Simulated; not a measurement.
**The cluster Hg2O2− (doublet): a spread of methods and bases**

How do the results and run time of the cluster Hg2O2− (doublet) respond when the settings are drawn wide?

The runs use an electronic-structure code, Gaussian basis; the settings change from run to run.

1 further run of the same task is left out (set aside as unsound or not needed). Runs told in other sessions of the task aren't counted.

**1. The geometry**

The geometry comes from an earlier relaxation with r2SCAN-D4 in a triple-zeta def2 set; it is a stationary point. Hg takes a core potential in def2 sets; no spin-orbit term is included.

4 atoms, charge -1, spin multiplicity 2.

Atoms are counted from 1 here; the program's logs count them from 0.

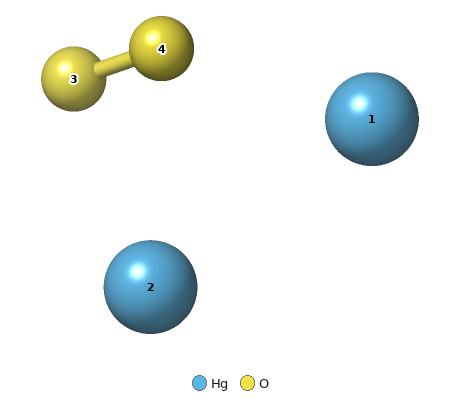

The geometry (mercury blue, oxygen yellow); atoms are numbered from 1 in the order of the file.

**2. revPBE0/def2-SVPD**

Set apart from the defaults: D3(BJ) with three-body dispersion.

File in.yaml:

```yaml
crystal:
  periodic: [false, false, false]
  atoms:
    - {symbol: Hg, position_ang: [-0.853499, -1.897328, -0.713076]}
    - {symbol: Hg, position_ang: [0.127607, -0.067358, 1.899216]}
    - {symbol: O, position_ang: [0.224768, 1.527366, -0.242258]}
    - {symbol: O, position_ang: [0.501124, 0.437331, -0.943882]}
basis:
  gaussian: {orbitals: def2-SVPD}
total_charge: -1
magnetization: {spin_polarized: true, initial_magnetization: 1}
hamiltonian: {xc: {name: revPBE0}, dispersion: d3bjatm}
scf: {omitted_lower_state_checks: [starts]}
```

Launch:

```
$ dft run in.yaml --threads 4 --pin off --events-out ev --progress --plain --max-ram 3916MiB
```

Standard output:

```text
Functional definition: revPBE0
  name "revPBE0"
  cite "Zhang & Yang, Phys. Rev. Lett. 80, 890 (1998) doi:10.1103/PhysRevLett.80.890"
  cite "Adamo & Barone, J. Chem. Phys. 110, 6158 (1999) doi:10.1063/1.478522"
  cite "Perdew, Burke & Ernzerhof, Phys. Rev. Lett. 77, 3865 (1996) doi:10.1103/PhysRevLett.77.3865"
  parameter a = 0.25
  parameter kappa = 1.245
  parameter beta = 0.06672455060314922
  exchange = (1 - a)*pbe_x(kappa = kappa, mu = beta*pi^2/3) + a*exact_x
  correlation = pbe_c(beta = beta)
these checks for a lower state are left out or cut short: starts
1098 factors; their error is unknown
mean field evaluation 1: about -12438.1168 eV, gradient 3.2e1 eV
mean field evaluation 2: about -12418.2639 eV, gradient 6.7e1 eV
mean field evaluation 4: about -12442.6304 eV, gradient 4.3e0 eV
mean field evaluation 8: about -12442.7042 eV, gradient 1.2e-1 eV
mean field evaluation 16: about -12442.9835 eV, gradient 3.1e-2 eV
mean field evaluation 32: about -12442.9843 eV, gradient 4.5e-5 eV
mean field -12442.98431549 eV, -457.2712394366 hartree, gradient 9.9e-6 eV, S^2 0.759111; 0 other end points of the search recorded, 0 dependent functions left out
reference -12442.98434714 eV, -457.2712405998 hartree; 29, 28 occupied and 87, 88 virtual orbitals, 1098 factors
Total energy: -12443.19352494 eV, -457.2789277419 hartree
Checks for a lower state left out: starts
```

It took 7.5 s on 4 threads of Arm Neoverse V1, shared host.

⟨S²⟩ 0.759.

**3. wB97/def2-mTZVPP**

Options: restricted open-shell orbitals.

File in.yaml:

```yaml
crystal:
  periodic: [false, false, false]
  atoms:
    - {symbol: Hg, position_ang: [-0.853499, -1.897328, -0.713076]}
    - {symbol: Hg, position_ang: [0.127607, -0.067358, 1.899216]}
    - {symbol: O, position_ang: [0.224768, 1.527366, -0.242258]}
    - {symbol: O, position_ang: [0.501124, 0.437331, -0.943882]}
basis:
  gaussian: {orbitals: def2-mTZVPP}
total_charge: -1
magnetization: {spin_polarized: false, initial_magnetization: 1}
hamiltonian: {xc: {name: wB97}}
output: {forces: true}
```

The command is unchanged.

Standard output, shortened:

```text
Functional definition: wB97
  name "wB97"
  cite "Chai & Head-Gordon, J. Chem. Phys. 128, 084106 (2008) doi:10.1063/1.2834918"
  cite "Becke, J. Chem. Phys. 107, 8554 (1997) doi:10.1063/1.475007"
[...]
  # The coefficients of nought are those of the uniform gas.
[...]
      + integral(e_c_pw_opposite_spin*poly(b97_u_opposite, 1, cos1, cos2, cos3, cos4))
1026 factors; their error is unknown
396 factors; integrals over basis functions are off by at most 1.2e-4 eV
[...]
mean field -12448.23926473 eV, -457.4643552593 hartree, gradient 3.8e-7 eV, S^2 0.750000; 2 other end points of the search recorded, 0 dependent functions left out
[...]
reference -12448.23925357 eV, -457.4643548490 hartree; 29, 28 occupied and 91, 92 virtual orbitals, 1026 factors
Total energy: -12448.23925357 eV, -457.4643548490 hartree
Atom 0 at    -0.853499    -1.897328    -0.713076 Å, force    -0.021685    -0.033045    -0.065400 eV/Å
Atom 1 at     0.127607    -0.067358     1.899216 Å, force     0.020776     0.042373     0.103383 eV/Å
Atom 2 at     0.224768     1.527366    -0.242258 Å, force     0.090125    -0.396028    -0.243596 eV/Å
Atom 3 at     0.501124     0.437331    -0.943882 Å, force    -0.089215     0.386700     0.205613 eV/Å
Dipole moment:    -0.277523    -0.776152     0.448434 e Å
```

Wall time 38 s (4 threads of Arm Neoverse V1, shared host).

Largest force 0.474 eV/Å.

**4. CAM-B3LYP/def2-SVP**

Options: D3(BJ) dispersion, high accuracy, the search for lower states set to off.

in.yaml: that of step 3 with these lines changed.

```diff
@@ -8,6 +8,8 @@
 basis:
-  gaussian: {orbitals: def2-mTZVPP}
+  gaussian: {orbitals: def2-SVP}
 total_charge: -1
-magnetization: {spin_polarized: false, initial_magnetization: 1}
-hamiltonian: {xc: {name: wB97}}
+magnetization: {spin_polarized: true, initial_magnetization: 1}
+hamiltonian: {xc: {name: CAM-B3LYP}, dispersion: d3bj}
+accuracy: high
+scf: {lower_state_search: off}
 output: {forces: true}
```

Same command.

Standard output, shortened:

```text
Functional definition: CAM-B3LYP
  name "CAM-B3LYP"
  cite "Yanai, Tew & Handy, Chem. Phys. Lett. 393, 51 (2004) doi:10.1016/j.cplett.2004.06.011"
  cite "Iikura, Tsuneda, Yanai & Hirao, J. Chem. Phys. 115, 3540 (2001) doi:10.1063/1.1383587"
  cite "Becke, Phys. Rev. A 38, 3098 (1988) doi:10.1103/PhysRevA.38.3098"
  cite "Lee, Yang & Parr, Phys. Rev. B 37, 785 (1988) doi:10.1103/PhysRevB.37.785"
  cite "Vosko, Wilk & Nusair, Can. J. Phys. 58, 1200 (1980) doi:10.1139/p80-159"
[...]
  # Exact exchange under (alpha + beta erf(omega r))/r, Becke's under what is left of 1/r.
[...]
1961 factors; integrals over basis functions are off by at most 3.2e-9 eV
424 factors; integrals over basis functions are off by at most 1.5e-9 eV
[...]
mean field -12439.29036166 eV, -457.1354891373 hartree, gradient 9.6e-8 eV, S^2 0.757288; 0 other end points of the search recorded, 0 dependent functions left out
[...]
reference -12439.29037731 eV, -457.1354897121 hartree; 29, 28 occupied and 63, 64 virtual orbitals, 1961 factors
Total energy: -12439.39458179 eV, -457.1393191563 hartree
Atom 0 at    -0.853499    -1.897328    -0.713076 Å, force    -0.035279    -0.028048    -0.145841 eV/Å
Atom 1 at     0.127607    -0.067358     1.899216 Å, force     0.069900     0.135568     0.071116 eV/Å
Atom 2 at     0.224768     1.527366    -0.242258 Å, force     0.129941    -0.728664    -0.400799 eV/Å
Atom 3 at     0.501124     0.437331    -0.943882 Å, force    -0.164562     0.621144     0.475524 eV/Å
Dipole moment:    -0.249255    -0.710122     0.385281 e Å
Checks for a lower state left out: stability, starts, cluster_reference, orbital_swaps, neighbouring_geometries, increment
```

Run time: 9.5 s. Hardware: 4 threads of Arm Neoverse V1, shared host.

Largest force 0.842 eV/Å, ⟨S²⟩ 0.757.

**5. PBE0/def2-mTZVPP**

Options: charge -2, multiplicity 1.

File in.yaml:

```yaml
crystal:
  periodic: [false, false, false]
  atoms:
    - {symbol: Hg, position_ang: [-0.853499, -1.897328, -0.713076]}
    - {symbol: Hg, position_ang: [0.127607, -0.067358, 1.899216]}
    - {symbol: O, position_ang: [0.224768, 1.527366, -0.242258]}
    - {symbol: O, position_ang: [0.501124, 0.437331, -0.943882]}
basis:
  gaussian: {orbitals: def2-mTZVPP}
total_charge: -2
hamiltonian: {xc: {name: PBE0}}
output: {forces: true}
```

Launched as before.

Standard output, shortened:

```text
Functional definition: PBE0
  name "PBE0"
  cite "Adamo & Barone, J. Chem. Phys. 110, 6158 (1999) doi:10.1063/1.478522"
  cite "Perdew, Burke & Ernzerhof, Phys. Rev. Lett. 77, 3865 (1996) doi:10.1103/PhysRevLett.77.3865"
  parent pbe
[...]
1244 factors; integrals over basis functions are off by at most 6.6e-4 eV
[...]
mean field -12439.26784643 eV, -457.1346617176 hartree, gradient 2.8e-5 eV, S^2 0.000000; 6 other end points of the search recorded, 0 dependent functions left out
[...]
reference -12439.26787539 eV, -457.1346627820 hartree; 29, 29 occupied and 91, 91 virtual orbitals, 1244 factors
Total energy: -12439.26787539 eV, -457.1346627820 hartree
Atom 0 at    -0.853499    -1.897328    -0.713076 Å, force     0.162073     0.342795    -0.137992 eV/Å
Atom 1 at     0.127607    -0.067358     1.899216 Å, force     0.077309     0.298579    -0.243016 eV/Å
Atom 2 at     0.224768     1.527366    -0.242258 Å, force    -0.513669     1.452600     1.378279 eV/Å
Atom 3 at     0.501124     0.437331    -0.943882 Å, force     0.274287    -2.093974    -0.997271 eV/Å
Dipole moment:    -0.266524    -0.744992     0.740705 e Å
```

Run time: 5.5 s. Hardware: 4 threads of Arm Neoverse V1, shared host.

Largest force 2.335 eV/Å.

**6. All runs side by side**

```tsv
level	charge	multiplicity	geometry	functions	energy (eV)	time
revPBE0/def2-SVPD	-1	2	relaxed	116	-12443.194	7.5 s
wB97/def2-mTZVPP	-1	2	relaxed	120	-12448.239	38 s
CAM-B3LYP/def2-SVP	-1	2	relaxed	92	-12439.395	9.5 s
PBE0/def2-mTZVPP	-2	1	relaxed	120	-12439.268	5.5 s
```

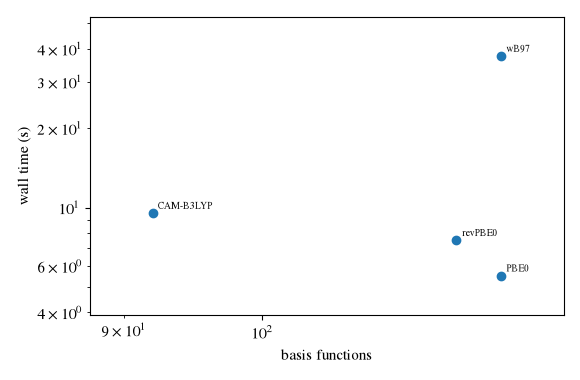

Wall time against the number of basis functions (shared host).

**7. What came out**

| quantity | value |
| --- | --- |
| runs | 4 |
| quickest | PBE0/def2-mTZVPP, 5.5 s |
| slowest | wB97/def2-mTZVPP, 38 s |
| spread of total energies, same state and geometry | 8.8 eV |

**Reading.** wB97/def2-mTZVPP took 7 times as long as PBE0/def2-mTZVPP. The jobs differ in tasks and options as well as level. The totals spread over 9 eV; they can't be compared across methods or bases. At the r2SCAN-D4/def2-TZVPD geometry and in the same state, the sound runs without point charges leave forces up to 0.84 eV/Å (CAM-B3LYP/def2-SVP).

A small anion of this charge may not be bound in the gas phase; the finite basis can hold electrons that would leave.
